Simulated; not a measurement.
# NaPd3O4: from the listed structure to its properties, part 4 of 4

This session takes NaPd3O4 and sets out to relax cell and atoms and compute bands, density of states and charges.

DFT LDA, scalar-relativistic, plane waves, PAW.

**5. Static run: bands, density of states and charges**

input.yaml

```yaml
crystal:
  lattice:
    - [5.5810365652, 0.0, 0.0]
    - [0.0, 5.5810365652, 0.0]
    - [0.0, 0.0, 5.5810365652]
  atoms:
    - { symbol: Na, position: [0.5, 0.5, 0.5] }
    - { symbol: Na, position: [0.0, 0.0, 0.0] }
    - { symbol: Pd, position: [0.75, 0.0, 0.5] }
    - { symbol: Pd, position: [0.0, 0.5, 0.25] }
    - { symbol: Pd, position: [0.0, 0.5, 0.75] }
    - { symbol: Pd, position: [0.25, 0.0, 0.5] }
    - { symbol: Pd, position: [0.5, 0.75, 0.0] }
    - { symbol: Pd, position: [0.5, 0.25, 0.0] }
    - { symbol: O, position: [0.75, 0.25, 0.25] }
    - { symbol: O, position: [0.25, 0.25, 0.75] }
    - { symbol: O, position: [0.25, 0.75, 0.25] }
    - { symbol: O, position: [0.75, 0.75, 0.75] }
    - { symbol: O, position: [0.25, 0.25, 0.25] }
    - { symbol: O, position: [0.75, 0.75, 0.25] }
    - { symbol: O, position: [0.75, 0.25, 0.75] }
    - { symbol: O, position: [0.25, 0.75, 0.75] }
basis:
  ecutwfc: 420
kpoints:
  mp_grid: { grid: [6, 6, 6] }
  band_path:
    path:
      - [[0.0, 0.0, 0.0], [0.0, 0.5, 0.0], [0.5, 0.5, 0.0], [0.0, 0.0, 0.0], [0.5, 0.5, 0.5], [0.0, 0.5, 0.0]]
      - [[0.5, 0.5, 0.5], [0.5, 0.5, 0.0]]
    npoints: 10
hamiltonian:
  xc: lda
scf:
  occupations: { method: gaussian, width: 0.1 }
  n_extra_bands: 40
output:
  forces: true
  stress: true
  eigenvalues: true
  populations: true
  dos: { projected: true, de: 0.02, nscf_kmesh: { grid: [9, 9, 9] } }
  bader: false
  write_density: true
  write_potential: true
  elf: true
  volumetric_format: npy
```

Command:

```bash
$ dft run input.yaml --threads 4 --pin off --max-ram 10240MiB --backend cpu --events-out ev --progress --plain --runs-dir out
```

The log of the run:

```text
Warning: RAYON_NUM_THREADS=4 ignored (pool sized by the plan → 4); use --threads N
scf.n_extra_bands = 40 over 87 filled bands (N_el = 174.0): the run solves 127 bands
Engine: dft, aarch64-unknown-linux-gnu
Pseudopotentials: kind: paw
Pseudopotential: Na, paw, valence charge 9, recommended cutoff 420 eV (normal), Na.paw
Pseudopotential: Pd, paw, valence charge 18, recommended cutoff 420 eV (normal), Pd.paw
Pseudopotential: O, paw, valence charge 6, recommended cutoff 420 eV (normal), O.paw
Functional definition: SPW92
  exchange = slater_x
  correlation = pw_c
Crystal: 16 atoms, lattice volume = 173.838 Å³
Basis set: ecut = 420 eV, 3407 PW (Γ)
Bands: 127, of which v1, the nominal top of the filled ones, is band 87 counted from 1 (86 counted from 0)
Symmetry: 48 space group operations
Space group: Pm-3n (ITA 223), of the structure as read, at distance tolerance 5.6e-5 Å
k-points: 20 of 216
Non-local potential: Na, projectors of the file, l = 0: 3, l = 1: 2, l = 2: 1
Non-local potential: Pd, projectors of the file, l = 0: 2, l = 1: 2, l = 2: 2, l = 3: 1
Non-local potential: O, projectors of the file, l = 0: 2, l = 1: 2, l = 2: 1
PAW form: soft (Blöchl's): semilocal exchange-correlation on the pseudo side does not see the compensation charge
PAW frozen core: Na, regenerated for the run's functional, and the local potential with it (the file was generated under x = pbe(κ = 0.804, μ = 0.2195149727645171), c = pbe(β = 0.06672455060314922))
PAW frozen core: Pd, regenerated for the run's functional, and the local potential with it (the file was generated under x = pbe(κ = 0.804, μ = 0.2195149727645171), c = pbe(β = 0.06672455060314922))
PAW frozen core: O, regenerated for the run's functional, and the local potential with it (the file was generated under x = pbe(κ = 0.804, μ = 0.2195149727645171), c = pbe(β = 0.06672455060314922))
PAW one-centre angular grid: Na, 110 points (default); XC on 64 Gauss nodes
PAW one-centre angular grid: Pd, 590 points (default); XC on 64 Gauss nodes
PAW one-centre angular grid: O, 110 points (default); XC on 64 Gauss nodes
Initial density: superposition of atomic densities (neutral atoms: chi_scale 0, normalization atom), corrected by the library's trained network
Initial wavefunctions: pseudopotential atomic-orbital guess
Functional: x = slater, c = lda
SCF iter   1: F=—  HF=-48436.252591 eV  |F-HF|=—  |Δ(HF+E_count)|=         —  Δρ=2.27e-2  dr2=4.84e-1  ethr=1.77e-3  ⟨swp⟩=5.4  Hψ=9830  notcnv=0  defer=219
preconditioner: auto → Kerker (q_TF=auto, 2.729 Å⁻¹)  [metal: Δε(μ)=0.016 eV  Ē_g=17.977 eV  σ=0.100 eV  W_gap=0.09  n_scr=56 (ndim 8)  ℏωp=31.1 eV  f_vac=0.001  D(μ)=6.99/eV (n_scr^D=56)]
SCF iter   2: F=—  HF=-48436.114634 eV  |F-HF|=—  |Δ(HF+E_count)|=   1.38e-1  Δρ=1.01e-2  dr2=1.18e-1  ethr=2.78e-4  ⟨swp⟩=2.0  Hψ=3046  notcnv=0  defer=540
SCF iter   3: F=—  HF=-48436.073252 eV  |F-HF|=—  |Δ(HF+E_count)|=   4.14e-2  Δρ=1.93e-3  dr2=8.48e-3  ethr=6.79e-5  ⟨swp⟩=2.0  Hψ=2838  notcnv=0  defer=540
SCF iter   4: F=—  HF=-48436.071094 eV  |F-HF|=—  |Δ(HF+E_count)|=   2.16e-3  Δρ=6.96e-4  dr2=1.94e-3  ethr=4.87e-6  ⟨swp⟩=2.0  Hψ=3098  notcnv=0  defer=540
SCF iter   5: F=—  HF=-48436.070367 eV  |F-HF|=—  |Δ(HF+E_count)|=   7.28e-4  Δρ=2.97e-4  dr2=3.71e-4  ethr=1.11e-6  ⟨swp⟩=2.0  Hψ=2886  notcnv=0  defer=540
SCF iter   6: F=—  HF=-48436.070189 eV  |F-HF|=—  |Δ(HF+E_count)|=   1.78e-4  Δρ=1.39e-4  dr2=4.96e-5  ethr=2.13e-7  ⟨swp⟩=2.0  Hψ=2982  notcnv=0  defer=540
SCF iter   7: F=—  HF=-48436.070175 eV  |F-HF|=—  |Δ(HF+E_count)|=   1.33e-5  Δρ=5.09e-5  dr2=3.85e-6  ethr=2.85e-8  ⟨swp⟩=2.0  Hψ=3134  notcnv=0  defer=540
SCF iter   8: F=—  HF=-48436.070175 eV  |F-HF|=—  |Δ(HF+E_count)|=   9.07e-7  Δρ=1.05e-5  dr2=1.43e-7  ethr=2.21e-9  ⟨swp⟩=2.0  Hψ=3028  notcnv=0  defer=540
SCF iter   9: F=-48436.070175 eV  HF=-48436.070175 eV  |F-HF|=1.02e-9  |Δ(HF+E_count)|=   2.10e-9  Δρ=2.09e-6  dr2=7.21e-9  ethr=5.75e-11  ⟨swp⟩=14.2  Hψ=18119  notcnv=0
SCF 1 converged in 9 iterations: F = -48436.070175 eV  dr2 = 7.21e-9
NSCF: frozen V_eff on 62 k-points
NSCF: frozen V_eff on 35 k-points
SCF converged after 9 iterations
Free energy (F): -48436.070175 eV
Harris-Foulkes:  -48436.070175 eV  (|F-HF|=1.02e-9)
Internal energy: -48436.033132 eV  (E = F + TS)
E sigma→0 (E₀):  -48436.051654 eV
Entropy (-TS):   -0.037042 eV (-2.315 meV/atom)
Fermi energy:    13.112192 eV
--- Per-component energies (eV) ---
  E_band       = -1640.342249
  E_kinetic    = 4703.050770
  E_local      = -16832.303334  (includes V_loc(G=0)·N_el)
  E_nonlocal   = 1970.406686
  E_hartree    = 6488.881055
  E_xc         = -1659.107738
  E_vxc        = -2108.856403  (∫ρ·V_xc dr)
  E_paw        = -23393.884593  (= ΣΔE_a)
  E_vpaw       = -2350.423429  (= ΣTr[D̂ρ^β])
  E_aug_tail   = 0.021214  (compensation charges beyond the density's cutoff)
  E_ewald      = -19718.238747
  E_core_change = 5.141555  (= ΣΔE_core)
  E_smearing   = -0.037042  (= −TS)
  E_closure    = -0.000000  (closes the sum)
  Σ components = -48436.070175   (vs F -48436.070175, Δ=0.00e0)
--- Forces (eV/Å), atoms counted from 1 ---
  atom   1  Na     0.00000000    -0.00000000     0.00000000
  atom   2  Na     0.00000000    -0.00000000     0.00000000
  atom   3  Pd    -0.00000000    -0.00000000     0.00000000
  atom   4  Pd     0.00000000     0.00000000    -0.00000000
  atom   5  Pd    -0.00000000    -0.00000000    -0.00000000
  atom   6  Pd     0.00000000     0.00000000     0.00000000
  atom   7  Pd    -0.00000000     0.00000000     0.00000000
  atom   8  Pd     0.00000000     0.00000000    -0.00000000
  atom   9  O     -0.00000000     0.00000000    -0.00000000
  atom  10  O     -0.00000000    -0.00000000    -0.00000000
  atom  11  O     -0.00000000     0.00000000    -0.00000000
  atom  12  O      0.00000000    -0.00000000    -0.00000000
  atom  13  O     -0.00000000     0.00000000     0.00000000
  atom  14  O      0.00000000    -0.00000000     0.00000000
  atom  15  O      0.00000000     0.00000000     0.00000000
  atom  16  O      0.00000000     0.00000000     0.00000000
  max |Σ_I F_I| component: 3.32e-18 eV/Å
--- Stress (GPa, compression-positive) ---
        0.026081       0.000000       0.000000
       -0.000000       0.026081       0.000000
        0.000000       0.000000       0.026081
  P = ⅓ Tr σ = 0.0261 GPa (0.261 kbar)
--- Band table (eV; the first three rows and the last of 20) ---
  k-point 0: bands = ["-71.7096", "-71.7069", "-71.7069", "-71.6934", "-71.6934", "-71.6934", "-37.6661", "-37.6661", "-37.6661", "-37.6398", "-37.6398", "-37.6398", "-37.6328", "-37.6328", "-37.6328", "-37.6260", "-37.6260", "-37.6260", "-37.2497", "-37.2497", "-37.2409", "-37.0659", "-37.0659", "-37.0659", "-36.0403", "-36.0399", "-8.6456", "-8.6456", "-8.6456", "-8.5973", "-8.5973", "-8.5973", "-6.0190", "-4.9613", "-4.9613", "-4.9613", "-4.9154", "-4.7097", "-4.7097", "-4.7097", "5.6908", "5.6908", "6.3392", "6.3714", "6.3714", "6.4052", "6.4052", "6.4052", "6.9658", "6.9658", "6.9658", "7.0647", "7.0647", "7.0647", "8.6738", "8.7684", "8.7684", "8.8855", "8.8855", "8.8855", "10.0296", "10.0296", "10.0296", "10.0856", "10.0856", "10.0856", "10.4817", "10.4817", "10.4817", "10.5485", "10.5485", "10.5485", "10.7525", "10.7525", "11.2666", "11.2666", "11.2666", "11.8098", "12.6364", "12.6364", "12.6364", "12.6519", "12.6519", "12.6519", "12.7773", "12.9812", "13.6763", "13.6763", "13.6763", "15.8327", "15.8327", "15.8327", "16.4444", "16.4444", "16.6146", "17.0725", "17.0725", "20.3374", "20.4947", "20.4947", "20.4947", "21.6493", "21.9412", "21.9412", "25.6359", "25.6359", "25.6359", "26.1663", "26.1663", "26.1663", "26.3457", "26.5791", "26.5791", "26.5791", "27.1238", "27.1238", "27.1238", "29.2205", "29.2205", "30.4438", "30.4438", "30.4438", "30.8613", "30.8613", "30.8613", "31.4218", "31.4218"]
  k-point 1: bands = ["-71.7092", "-71.7070", "-71.7062", "-71.6943", "-71.6934", "-71.6934", "-37.6663", "-37.6663", "-37.6639", "-37.6407", "-37.6407", "-37.6389", "-37.6351", "-37.6309", "-37.6309", "-37.6269", "-37.6267", "-37.6267", "-37.2493", "-37.2457", "-37.2333", "-37.0781", "-37.0659", "-37.0659", "-36.0402", "-36.0399", "-8.6439", "-8.6421", "-8.6421", "-8.6025", "-8.6003", "-8.6003", "-5.9538", "-5.0400", "-5.0080", "-5.0080", "-4.9018", "-4.7237", "-4.6605", "-4.6605", "5.7027", "5.7844", "6.2670", "6.2804", "6.3181", "6.3181", "6.3230", "6.5988", "6.8358", "6.8358", "6.9608", "7.2946", "7.4898", "7.4898", "8.5622", "8.5622", "8.7003", "8.7444", "8.7677", "8.8352", "9.8590", "9.8590", "10.0730", "10.0879", "10.0926", "10.3143", "10.3143", "10.3334", "10.3334", "10.4998", "10.6978", "10.6978", "10.7686", "11.0183", "11.1389", "11.4268", "11.4268", "11.8564", "12.3397", "12.5035", "12.5035", "12.6104", "12.6798", "12.6798", "12.8941", "13.1447", "13.1923", "13.6481", "13.6481", "15.6153", "15.7816", "15.7816", "16.4648", "16.4695", "16.8621", "17.2931", "17.5658", "19.7059", "20.7451", "20.7538", "20.7538", "21.7902", "21.8536", "22.2844", "24.9884", "24.9884", "25.1922", "25.5298", "26.0956", "26.0956", "26.7049", "26.7049", "26.8954", "27.0595", "27.7701", "27.7711", "27.7711", "28.8350", "29.2041", "29.8389", "30.2828", "30.4120", "30.4120", "30.6047", "31.0383", "31.0383", "31.4339"]
  k-point 2: bands = ["-71.7085", "-71.7074", "-71.7039", "-71.6969", "-71.6934", "-71.6934", "-37.6670", "-37.6670", "-37.6579", "-37.6413", "-37.6413", "-37.6413", "-37.6364", "-37.6295", "-37.6288", "-37.6288", "-37.6276", "-37.6276", "-37.2482", "-37.2455", "-37.2016", "-37.1114", "-37.0659", "-37.0659", "-36.0401", "-36.0399", "-8.6383", "-8.6329", "-8.6329", "-8.6149", "-8.6085", "-8.6085", "-5.7727", "-5.2476", "-5.0744", "-5.0744", "-4.8646", "-4.7617", "-4.5887", "-4.5887", "5.7327", "5.8234", "6.1465", "6.1465", "6.1519", "6.2184", "6.5796", "6.8758", "6.9375", "7.0219", "7.0219", "7.7560", "7.8679", "7.8679", "8.2094", "8.2094", "8.2750", "8.6329", "8.7725", "8.7748", "9.5780", "9.5780", "9.9061", "9.9061", "10.0559", "10.1224", "10.2631", "10.4445", "10.5967", "10.5967", "10.8235", "10.8559", "11.0333", "11.0333", "11.0523", "11.7096", "11.7096", "11.9269", "11.9668", "12.1082", "12.4034", "12.4034", "12.5852", "12.5852", "12.6295", "12.8598", "13.5522", "13.5522", "13.7530", "15.0726", "15.6859", "15.6859", "16.5046", "16.5101", "17.4616", "17.8388", "18.2978", "18.9559", "20.6967", "21.3946", "21.3946", "21.4447", "22.3018", "22.9013", "23.9972", "23.9972", "24.5521", "25.2174", "26.1006", "26.1006", "26.7696", "26.7696", "27.3735", "27.7290", "28.1444", "28.7100", "28.7100", "28.7397", "29.0645", "29.3310", "29.6896", "29.8684", "30.4992", "30.4992", "30.5065", "31.4189", "31.4189"]
  k-point 19: bands = ["-71.7006", "-71.7006", "-71.7006", "-71.7006", "-71.7006", "-71.7006", "-37.6636", "-37.6636", "-37.6413", "-37.6413", "-37.6413", "-37.6413", "-37.6413", "-37.6413", "-37.6301", "-37.6301", "-37.6301", "-37.6301", "-37.1566", "-37.1566", "-37.1566", "-37.1566", "-37.1566", "-37.1566", "-36.0398", "-36.0398", "-8.6245", "-8.6245", "-8.6245", "-8.6245", "-8.6245", "-8.6245", "-5.1309", "-5.1309", "-5.1309", "-5.1309", "-5.1309", "-5.1309", "-4.6355", "-4.6355", "5.8398", "5.8398", "5.8398", "5.8398", "5.8398", "5.8398", "7.9495", "7.9495", "7.9495", "7.9495", "7.9495", "7.9495", "8.3259", "8.3259", "8.3259", "8.3259", "8.4754", "8.4754", "8.6147", "8.6147", "8.6147", "8.6147", "8.6147", "8.6147", "10.2467", "10.2467", "10.2467", "10.2467", "10.2467", "10.2467", "11.4944", "11.4944", "11.4944", "11.4944", "11.4944", "11.4944", "11.5556", "11.5556", "11.5556", "11.5556", "12.2813", "12.2813", "12.3318", "12.3318", "12.3318", "12.3318", "12.3318", "12.3318", "14.9908", "14.9908", "14.9908", "14.9908", "14.9908", "14.9908", "20.0708", "20.0708", "20.0708", "20.0708", "20.0708", "20.0708", "21.6829", "21.6829", "25.3251", "25.3251", "25.3251", "25.3251", "26.4061", "26.4061", "26.4061", "26.4061", "26.4061", "26.4061", "27.8477", "27.8477", "27.8477", "27.8477", "27.8477", "27.8477", "28.2025", "28.2025", "28.2025", "28.2025", "28.2025", "28.2025", "30.2301", "30.2301", "32.7205"]
--- Löwdin populations: 16 sites ---
  site symbol       q [e]
     0     Na      8.5761
     1     Na      8.5761
     2     Pd     16.6214
     3     Pd     16.6214
     4     Pd     16.6214
     5     Pd     16.6214
     6     Pd     16.6214
     7     Pd     16.6214
     8      O      6.9277
     9      O      6.9277
    10      O      6.9277
    11      O      6.9277
    12      O      6.9277
    13      O      6.9277
    14      O      6.9277
    15      O      6.9277
  spilling = 0.009757 (of n_electrons = 174.000000)
```

Run time: 64 s. Hardware: 4 threads of Arm Neoverse N1, shared host; peak memory 1.2 GiB.

By site:

```csv
atom,Löwdin electrons
Na1,8.58
Na2,8.58
Pd3,16.62
Pd4,16.62
Pd5,16.62
Pd6,16.62
Pd7,16.62
Pd8,16.62
O9,6.93
O10,6.93
O11,6.93
O12,6.93
O13,6.93
O14,6.93
O15,6.93
O16,6.93
```

The Löwdin counts miss 1.70 of the 174 electrons, which the atomic orbitals do not span, so they are no charges.

bands.tsv at the labelled points (eV, zero at the Fermi level; the bands nearest the Fermi level):

```
point  band 84  band 85  band 86  band 87  band 88  band 89  band 90  band 91
    Γ    -0.46    -0.34    -0.13     0.56     0.56     0.56     2.72     2.72
    X    -0.60    -0.38    -0.38     0.36     0.36     1.29     1.29     2.53
    M    -0.33    -0.33    -0.33    -0.15    -0.08     1.03     1.53     2.23
    Γ    -0.46    -0.34    -0.13     0.56     0.56     0.56     2.72     2.72
    R    -0.78    -0.78    -0.78    -0.78    -0.78     1.88     1.88     1.88
    X    -0.60    -0.38    -0.38     0.36     0.36     1.29     1.29     2.53
    R    -0.78    -0.78    -0.78    -0.78    -0.78     1.88     1.88     1.88
    M    -0.33    -0.33    -0.33    -0.15    -0.08     1.03     1.53     2.23
```

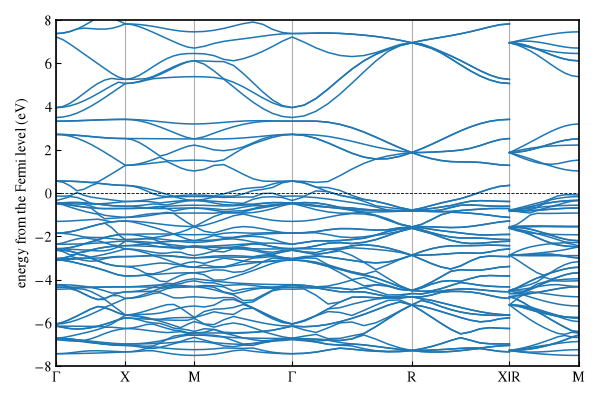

Bands along the path. Deeper bands lie below the window drawn.

Counts of states by energy window (eV from the Fermi level), total and by projection:

| from | to | total | Pd 4d | O 2p |
| --- | --- | --- | --- | --- |
| -7 | -6 | 11.32 | 4.51 | 6.52 |
| -6 | -5 | 9.45 | 3.42 | 5.70 |
| -5 | -4 | 13.23 | 6.08 | 6.55 |
| -4 | -3 | 9.67 | 4.96 | 4.44 |
| -3 | -2 | 17.25 | 13.47 | 3.35 |
| -2 | -1 | 9.10 | 6.07 | 2.63 |
| -1 | 0 | 17.41 | 9.37 | 7.20 |
| 0 | 1 | 2.48 | 1.64 | 0.60 |
| 1 | 2 | 4.05 | 2.09 | 1.46 |
| 2 | 3 | 4.72 | 2.22 | 2.11 |
| 3 | 4 | 2.80 | 1.22 | 1.43 |
| 4 | 5 | 1.15 | 0.07 | 0.08 |
| 5 | 6 | 3.74 | 0.20 | 0.33 |

Below -7 eV lie 87 or so more states.

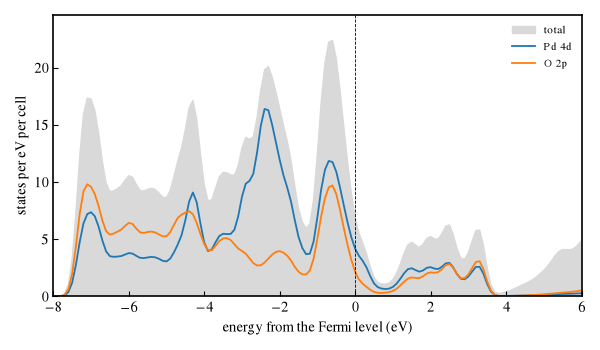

Total and projected density of states, smoothed over about 0.40 eV.

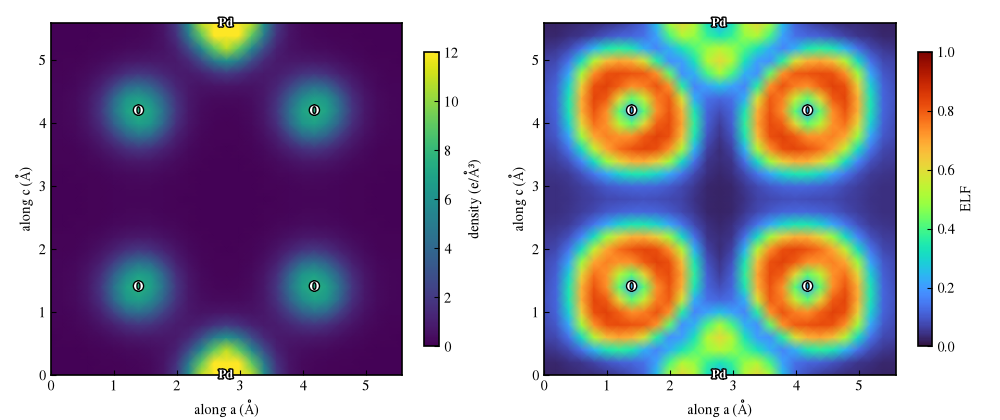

Density (left) and ELF (right) in a lattice plane of the grid's cell (edges 5.58 and 5.58 Å, at 0.250 of the third edge), which holds Pd and O. Only atoms in the plane are labelled; the density scale stops at 12.02 e/Å³. Both are smooth fields of the valence electrons: close to the nuclei they are not physical.

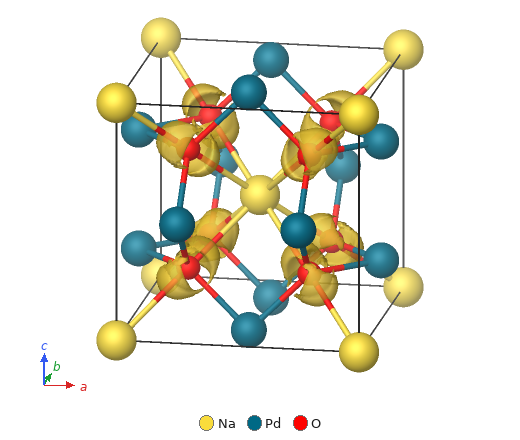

Surface of ELF = 0.81, drawn in one cell.

Outside the cores ELF peaks at 0.87 in the shell around O, 0.7 Å from O.

**6. Summary of results**

The summary covers parts 1 to 4. Changes of volume or cell count from the first structure of part 1.

| quantity | value |
| --- | --- |
| relaxed cell | a = 5.581 Å, b = 5.581 Å, c = 5.581 Å, α = 90.00°, β = 90.00°, γ = 90.00° |
| space group (0.01 Å) | Pm-3n (No. 223) |
| volume | 10.86 Å³/atom |
| formation energy (elements from runs with the same settings, not shown) | -1.03 eV/atom |
| gap | none (metal) |
| states at the Fermi level | 5.75 per eV per cell |

In words: The cell shrank by 4.6 % in volume on relaxing. A measured lattice constant a of NaPd3O4 is 5.6479 Å (powder; quoted in “Bonding and Electronic Nature of the Anionic Framework in LaPd3S4”, 2022, arxiv:2207.03387); the calculated 5.581 Å misses it by -1.2 %. That is the cell relaxed with LDA, without thermal expansion or zero-point motion. It comes out metallic. Of the projected weight within 0.25 eV of the Fermi level, the largest part is Pd 4d (62 %) and O 2p (33 %).
